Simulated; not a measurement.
# From HSE06 to G0W0: Ta3N5 (Cmcm)

Wanted: the gap of Ta3N5 (Cmcm) with a many-body correction, and the time that it takes.

Calculated with the unnamed code; HSE06, then G0W0 on it, plane waves, PAW.

### 1. The structure

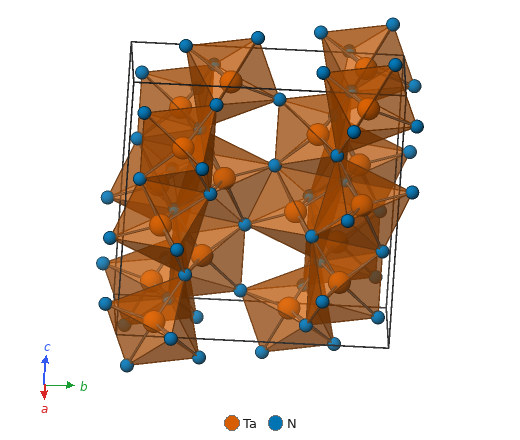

The cell as given, slightly off an axis (tantalum orange, nitrogen blue). This picture shows the conventional cell, with its axes. Some periodic images of atoms are drawn too.

The cell and positions come from the Crystallography Open Database and are kept as given unless a step says otherwise. Spin-orbit coupling is left out unless a step names it. The default PAW set here is soft_2. Its files were made with PBE.

### 2. The starting point: HSE06

HSE06 mixes in a quarter of exact exchange at short range.

This step: DFT, HSE06, plane waves, PAW.

input.yaml

```yaml
crystal:
  lattice:
    - [1.9431, -5.1059, 0.0]
    - [1.9431, 5.1059, 0.0]
    - [0.0, 0.0, 10.2624]
  atoms:
    - { symbol: Ta, position: [0.8029, 0.1971, 0.25] }
    - { symbol: Ta, position: [0.1971, 0.8029, 0.75] }
    - { symbol: Ta, position: [0.86545, 0.13455, 0.55906] }
    - { symbol: Ta, position: [0.13455, 0.86545, 0.05906] }
    - { symbol: Ta, position: [0.13455, 0.86545, 0.44094] }
    - { symbol: Ta, position: [0.86545, 0.13455, 0.94094] }
    - { symbol: "N", position: [0.23678, 0.76322, 0.25] }
    - { symbol: "N", position: [0.76322, 0.23678, 0.75] }
    - { symbol: "N", position: [0.95299, 0.04701, 0.11949] }
    - { symbol: "N", position: [0.04701, 0.95299, 0.61949] }
    - { symbol: "N", position: [0.04701, 0.95299, 0.88051] }
    - { symbol: "N", position: [0.95299, 0.04701, 0.38051] }
    - { symbol: "N", position: [0.69138, 0.30862, 0.07378] }
    - { symbol: "N", position: [0.30862, 0.69138, 0.57378] }
    - { symbol: "N", position: [0.30862, 0.69138, 0.92622] }
    - { symbol: "N", position: [0.69138, 0.30862, 0.42622] }
kpoints:
  mp_grid: { grid: [4, 4, 2] }
  band_path:
    path:
      - [0.0, 0.0, 0.0]
      - [-0.5, 0.5, 0.0]
      - [-0.28620643, 0.71379357, 0.0]
      - [0.28620643, 0.28620643, 0.0]
      - [0.0, 0.0, 0.5]
      - [0.28620643, 0.28620643, 0.5]
      - [-0.28620643, 0.71379357, 0.5]
      - [-0.5, 0.5, 0.5]
      - [0.143103215, 0.143103215, 0.0]
      - [-0.25, 0.25, 0.0]
    npoints: 1
hamiltonian:
  xc: hse06
scf:
  occupations: { method: fixed }
  n_extra_bands: 9
output:
  eigenvalues: true
```

Started as:

```bash
$ dft run input.yaml --threads 3 --pin off --max-ram 92160MiB --backend cuda --events-out ev --progress --plain --runs-dir out --devices 1 --max-vram 13GiB
```

Numbers of over 12 decimals in the logs are rounded to 6 here.

The program printed:

```text
scf.n_extra_bands = 9 over 64 filled bands (N_el = 128.0): the run solves 73 bands
GPUs: using 1 of 1 available (devices: 1).
Engine: dft, x86_64-unknown-linux-gnu
Pseudopotentials: kind: paw
Pseudopotential: Ta, paw, valence charge 13, recommended cutoff 420 eV (normal), Ta.paw
Pseudopotential: N, paw, valence charge 5, recommended cutoff 420 eV (normal), N.paw
Functional definition: HSE06
  parameter a = 0.25
  parameter omega = 0.11/bohr
  exchange = pbe_x - a*pbe_x_sr(omega) + a*exact_x_sr(omega)
  correlation = pbe_c
davidson cushion auto → on  (no smearing: the cushion is to keep the highest requested band from converging to the state above it; pin scf.eigensolver.cushion to override)
device memory: the entry about to start is reckoned to put 4.4 GiB on a device that reports 32.9 GiB free (of which the cap on the GPU budget leaves the run 13.0 GiB)
GPU FFT provider: cuFFT
GPU libraries: cuBLAS 13.8.2, cuFFT 12.4.0, cuSOLVER 12.3.4
Crystal: 16 atoms, lattice volume = 203.632 Å³
Basis set: ecut = 420 eV, 3985 PW (Γ)
Bands: 73, of which v1, the nominal top of the filled ones, is band 64 counted from 1 (63 counted from 0)
Symmetry: 8 space group operations
Space group: Cmcm (ITA 63), of the structure as read, at distance tolerance 5.9e-5 Å
k-points: 14 of 32
Non-local potential: Ta, projectors of the file, l = 0: 3, l = 1: 2, l = 2: 2, l = 3: 1
Non-local potential: N, projectors of the file, l = 0: 2, l = 1: 2, l = 2: 1
PAW form: soft (Blöchl's): semilocal exchange-correlation on the pseudo side does not see the compensation charge
PAW frozen core: Ta, regenerated for the run's functional, and the local potential with it (the file was generated under x = pbe(κ = 0.804, μ = 0.219515), c = pbe(β = 0.066725))
PAW frozen core: N, regenerated for the run's functional, and the local potential with it (the file was generated under x = pbe(κ = 0.804, μ = 0.219515), c = pbe(β = 0.066725))
PAW one-centre angular grid: Ta, 590 points (default); XC on 64 Gauss nodes
PAW one-centre angular grid: N, 110 points (default); XC on 64 Gauss nodes
Initial density: superposition of atomic densities (neutral atoms: chi_scale 0, normalization atom), corrected by the library's trained network
Initial wavefunctions: pseudopotential atomic-orbital guess
GPU buffer pool allocated for 115200 grid points (all kernels)
GPU transforms: local potential and band sums: pruned to the plane-wave sphere, on 40×40×72
Functional: x = pbe(κ = 0.804, μ = 0.219515), c = pbe(β = 0.066725), warm-up for x = pbe(κ = 0.804, μ = 0.219515) + 0.25 (exact − pbe) at short range (hse, ω = 0.207870 Å⁻¹), c = pbe(β = 0.066725); HSE06 as pw.x's `hse` composes it (authors' and Libxc's form: `xc: wpbeh`)
SCF iter   1: F=—  HF=-63450.135116 eV  |F-HF|=—  |Δ(HF+E_count)|=         —  Δρ=1.14e-2  dr2=3.13e-1  ethr=1.77e-3  ⟨swp⟩=5.6  Hψ=4498  notcnv=0
preconditioner: auto → none  [insulator: Δε(μ)=1.438 eV  Ē_g=8.818 eV  n_scr=56 (ndim 8)  ℏωp=23.3 eV  f_vac=0.062]
SCF iter   2: F=—  HF=-63450.119775 eV  |F-HF|=—  |Δ(HF+E_count)|=   1.53e-2  Δρ=1.08e-2  dr2=2.53e-1  ethr=2.44e-4  ⟨swp⟩=4.0  Hψ=3032  notcnv=0
iter 3 solved again at ethr=5.58e-6 eV; its pass at ethr=1.98e-4 eV (dr2=7.15e-3 eV) is discarded
SCF iter   3: F=—  HF=-63450.067187 eV  |F-HF|=—  |Δ(HF+E_count)|=   5.26e-2  Δρ=2.59e-3  dr2=7.38e-3  ethr=5.58e-6  ⟨swp⟩=3.2  Hψ=5297  notcnv=0
SCF iter   4: F=—  HF=-63450.068466 eV  |F-HF|=—  |Δ(HF+E_count)|=   1.28e-3  Δρ=1.68e-3  dr2=6.15e-3  ethr=5.58e-6  ⟨swp⟩=3.9  Hψ=2886  notcnv=0
SCF iter   5: F=-63450.067785 eV  HF=-63450.067671 eV  |F-HF|=1.15e-4  |Δ(HF+E_count)|=   7.95e-4  Δρ=4.34e-4  dr2=1.22e-4  ethr=4.80e-6  ⟨swp⟩=3.0  Hψ=2548  notcnv=0
SCF 1 stopped early in 5 iterations: F = -63450.067785 eV  dr2 = 1.22e-4
  greatest PAW one-centre occupation: 0.998 electrons in one spin orbital (limit 2), on the Ta atom at site 5 (counted from 0), in its partial waves of l = 0
device memory: the entry about to start is reckoned to put 5.3 GiB (of the 5.4 GiB reckoned in all, the device holds 0.1 GiB already) on a device that reports 32.8 GiB free (of which the cap on the GPU budget leaves the run 12.9 GiB)
GPU FFT provider: cuFFT
GPU libraries: cuBLAS 13.8.2, cuFFT 12.4.0, cuSOLVER 12.3.4
Initial density: handed on by an earlier stage of this run
Initial wavefunctions: those handed on with the density
GPU buffer pool allocated for 115200 grid points (all kernels)
GPU transforms: local potential and band sums: pruned to the plane-wave sphere, on 40×40×72
Functional: x = pbe(κ = 0.804, μ = 0.219515) + 0.25 (exact − pbe) at short range (hse, ω = 0.207870 Å⁻¹), c = pbe(β = 0.066725); HSE06 as pw.x's `hse` composes it (authors' and Libxc's form: `xc: wpbeh`)
Exchange kernel: α = 0.2500, screened, ω = 0.2079 Å⁻¹, Wigner–Seitz truncation, v(0) = 1041.1785 eV·Å³, q-mesh 4×4×2, nearest image of the exchange supercell L = 15.54 Å, pair-density grid 27×27×50, without the augmentation charges, whose exchange is taken in its separable form by FFT convolution over the k-point mesh (sized by the pseudopotential files, 25×40×72 at the most), smooth part of the exact exchange by density-matrix convolution in up to 4.31 GiB of GPU memory as planned if the GPU has room (build and FFT work areas not counted)
Frozen-core exchange: fock
SCF iter   1: F=—  HF=-63453.165976 eV  |F-HF|=—  |Δ(HF+E_count)|=         —  Δρ=1.07e-2  dr2=3.29e-1  ethr=9.53e-7  ⟨swp⟩=7.6  Hψ=6039  notcnv=0
preconditioner: auto → none  [insulator: Δε(μ)=2.374 eV  Ē_g=10.528 eV  n_scr=56 (ndim 8)  ℏωp=23.3 eV  f_vac=0.062]
SCF iter   2: F=—  HF=-63453.066894 eV  |F-HF|=—  |Δ(HF+E_count)|=   9.91e-2  Δρ=6.97e-3  dr2=6.66e-2  ethr=9.53e-7  ⟨swp⟩=6.0  Hψ=4994  notcnv=0
SCF iter   3: F=—  HF=-63453.117040 eV  |F-HF|=—  |Δ(HF+E_count)|=   5.01e-2  Δρ=3.19e-3  dr2=1.71e-2  ethr=9.53e-7  ⟨swp⟩=5.0  Hψ=4099  notcnv=0
SCF iter   4: F=—  HF=-63453.111460 eV  |F-HF|=—  |Δ(HF+E_count)|=   5.58e-3  Δρ=1.14e-3  dr2=2.21e-3  ethr=9.53e-7  ⟨swp⟩=4.0  Hψ=3655  notcnv=0
SCF iter   5: F=—  HF=-63453.119823 eV  |F-HF|=—  |Δ(HF+E_count)|=   8.36e-3  Δρ=1.38e-3  dr2=4.94e-3  ethr=9.53e-7  ⟨swp⟩=4.0  Hψ=3166  notcnv=0
SCF iter   6: F=—  HF=-63453.118670 eV  |F-HF|=—  |Δ(HF+E_count)|=   1.15e-3  Δρ=5.22e-4  dr2=8.88e-4  ethr=9.53e-7  ⟨swp⟩=4.0  Hψ=3231  notcnv=0
SCF iter   7: F=-63453.118448 eV  HF=-63453.118458 eV  |F-HF|=1.03e-5  |Δ(HF+E_count)|=   2.12e-4  Δρ=1.25e-4  dr2=3.52e-5  ethr=6.57e-7  ⟨swp⟩=3.1  Hψ=2703  notcnv=0
SCF 2 stopped early in 7 iterations: F = -63453.118448 eV  dr2 = 3.52e-5
  greatest PAW one-centre occupation: 0.997 electrons in one spin orbital (limit 2), on the Ta atom at site 5 (counted from 0), in its partial waves of l = 0
hybrid outer 1: dexx = +8.388e-2 eV, tail = 1.59e-4 eV
GPU FFT provider: cuFFT
GPU libraries: cuBLAS 13.8.2, cuFFT 12.4.0, cuSOLVER 12.3.4
GPU buffer pool allocated for 115200 grid points (all kernels)
GPU transforms: local potential and band sums: pruned to the plane-wave sphere, on 40×40×72
Exchange kernel: α = 0.2500, screened, ω = 0.2079 Å⁻¹, Wigner–Seitz truncation, v(0) = 1041.1785 eV·Å³, q-mesh 4×4×2, nearest image of the exchange supercell L = 15.54 Å, pair-density grid 27×27×50, without the augmentation charges, whose exchange is taken in its separable form by FFT convolution over the k-point mesh (sized by the pseudopotential files, 25×40×72 at the most), smooth part of the exact exchange by density-matrix convolution in up to 4.31 GiB of GPU memory as planned if the GPU has room (build and FFT work areas not counted)
Frozen-core exchange: fock
SCF iter   1: F=—  HF=-63453.117461 eV  |F-HF|=—  |Δ(HF+E_count)|=         —  Δρ=1.29e-4  dr2=4.00e-5  ethr=6.21e-7  ⟨swp⟩=4.0  Hψ=2417  notcnv=0
preconditioner: auto → none  [insulator: Δε(μ)=2.231 eV  Ē_g=10.401 eV  n_scr=56 (ndim 8)  ℏωp=23.3 eV  f_vac=0.063]
iter 2 solved again at ethr=5.27e-10 eV; its pass at ethr=3.05e-8 eV (dr2=6.75e-7 eV) is discarded
SCF iter   2: F=—  HF=-63453.117450 eV  |F-HF|=—  |Δ(HF+E_count)|=   1.05e-5  Δρ=3.11e-5  dr2=1.59e-6  ethr=5.27e-10  ⟨swp⟩=3.5  Hψ=5373  notcnv=0
SCF iter   3: F=—  HF=-63453.117461 eV  |F-HF|=—  |Δ(HF+E_count)|=   1.05e-5  Δρ=2.59e-5  dr2=1.35e-6  ethr=5.27e-10  ⟨swp⟩=5.9  Hψ=3305  notcnv=0
SCF iter   4: F=—  HF=-63453.117460 eV  |F-HF|=—  |Δ(HF+E_count)|=   3.78e-7  Δρ=5.37e-6  dr2=1.65e-7  ethr=5.27e-10  ⟨swp⟩=3.4  Hψ=2947  notcnv=0
SCF iter   5: F=-63453.117461 eV  HF=-63453.117461 eV  |F-HF|=1.67e-8  |Δ(HF+E_count)|=   6.34e-7  Δρ=5.39e-6  dr2=3.82e-8  ethr=5.88e-11  ⟨swp⟩=6.4  Hψ=3290  notcnv=0
SCF 3 converged in 5 iterations: F = -63453.117461 eV  dr2 = 3.82e-8
hybrid outer 2: dexx = +1.538e-5 eV, tail = 1.15e-7 eV, Δε = 2.13e-3 eV (about 5.89e-5 eV left of the loop's levels)
device memory: the entry about to start is reckoned to put 1.6 GiB on a device that reports 37.4 GiB free (of which the cap on the GPU budget leaves the run 13.0 GiB)
NSCF: frozen V_eff on 10 k-points
hybrid SCF converged: 2 outer / 12 inner (+5 warm-up), last move |dexx| = 1.54e-5 eV, tail = 1.15e-7 eV
Stability not checked: this state was not tested for a lower state beside it, because the functional holds exact exchange (a hybrid, or Hartree-Fock), whose exchange loop this test does not read (fock_operator; see scf.lower_state_search)
Free energy (F): -63453.117462 eV
Frozen-core exchange: fock
Harris-Foulkes:  -63453.117462 eV  (|F-HF|=1.67e-8)
Internal energy: -63453.117462 eV  (E = F + TS)
E sigma→0 (E₀):  -63453.117462 eV
Fermi energy:    11.349404 eV
--- Per-component energies (eV) ---
  E_band       = -1235.343994
  E_kinetic    = 3488.249205
  E_local      = -7425.796747  (includes V_loc(G=0)·N_el)
  E_nonlocal   = 545.523413
  E_hartree    = 2624.413756
  E_xc         = -1528.535007
  E_vxc        = -1580.157808  (∫ρ·V_xc dr)
  E_exx        = -352.075711  (= α·E_x^exact, valence–valence)
  E_paw        = -51681.120224  (= ΣΔE_a)
  E_vpaw       = -807.837312  (= ΣTr[D̂ρ^β])
  E_aug_tail   = 0.001772  (compensation charges beyond the density's cutoff)
  E_ewald      = -9103.438537
  E_core_change = -20.339381  (= ΣΔE_core)
  E_smearing   = -0.000000  (= −TS)
  E_closure    = -0.000000  (closes the sum)
  Σ components = -63453.117462   (vs F -63453.117462, Δ=0.00e0)
--- Band table (eV; the first three rows and the last of 14) ---
  k-point 0: bands = [... 60 lower, 10.4435, 10.7538, 10.9694, 11.3494, 13.8263, 14.1257, 14.5466, 14.9565, ... 5 higher]
  k-point 1: bands = [... 60 lower, 10.5323, 10.5323, 10.7103, 10.7103, 13.9947, 13.9947, 14.9526, 14.9526, ... 5 higher]
  k-point 2: bands = [... 60 lower, 10.3421, 10.5650, 10.6683, 11.2217, 14.3499, 14.9879, 15.1344, 15.3686, ... 5 higher]
  k-point 13: bands = [... 60 lower, 10.0091, 10.0091, 10.6725, 10.6725, 13.9404, 13.9404, 15.1276, 15.1276, ... 5 higher]
```

Wall time 92 s (1 × NVIDIA H100 80GB HBM3 (shared by 6 runs) with 3 threads of AMD EPYC 7R13 (Zen 3), shared host); peak memory 1.7 GiB; 2.7 min of CPU time.

Reading the cycles: dr2 is the Hartree energy of the density residual (eV), the measure of convergence; HF is the Harris–Foulkes estimate of the energy, which meets the free energy F at convergence.

This step gave:

```
gap                     : 2.209 eV
valence top at          : k = (0.143, 0.143, 0.000)
conduction bottom at    : Y
least direct gap        : 2.448 eV
exact-exchange fraction : 0.25
```

Over mesh and listed points the gap is 2.209 eV, from k = (0.143, 0.143, 0.000) to k = (-0.500, 0.500, 0.000). The least direct gap found is 2.448 eV, at k = (-0.250, 0.250, 0.000). On the 4×4×2 mesh alone the same run gives 2.229 eV, so that mesh misses an edge of HSE06: 2.229 − 2.209 = +0.020 eV.

[end of part 1 of 2]

[Paths, hosts, dates, memory and timing lines, banners, echoed tables and standing remarks are left out of the program output.]

[Logs are printed without paths, hosts, clocks, repeated set-up lines and the standing remarks that a program may print on its own settings, such as how far it seeks lower states.]

[Runs of the session that timed out or met a known fault of the program may be left out.]

[Cells called generated may have been cut or substituted from an entry of the Crystallography Open Database or the Materials Project.]

[Hosts, paths, dates, database ids (printed as entryN), source tags and the programs' standing remarks are cut or masked in the printed files.]

[Where an RPA ε∞ is given, it is that of the G0W0 mesh and is not shown converged in it. Names of k-points follow the symmetry that the program found, which can be lower than the space group named. Band edges on a path are those of the sampled points; other points can move an edge, and change direct to indirect where valleys lie close.]

[Hybrid gaps are those of their k-mesh and are not shown converged in it.]
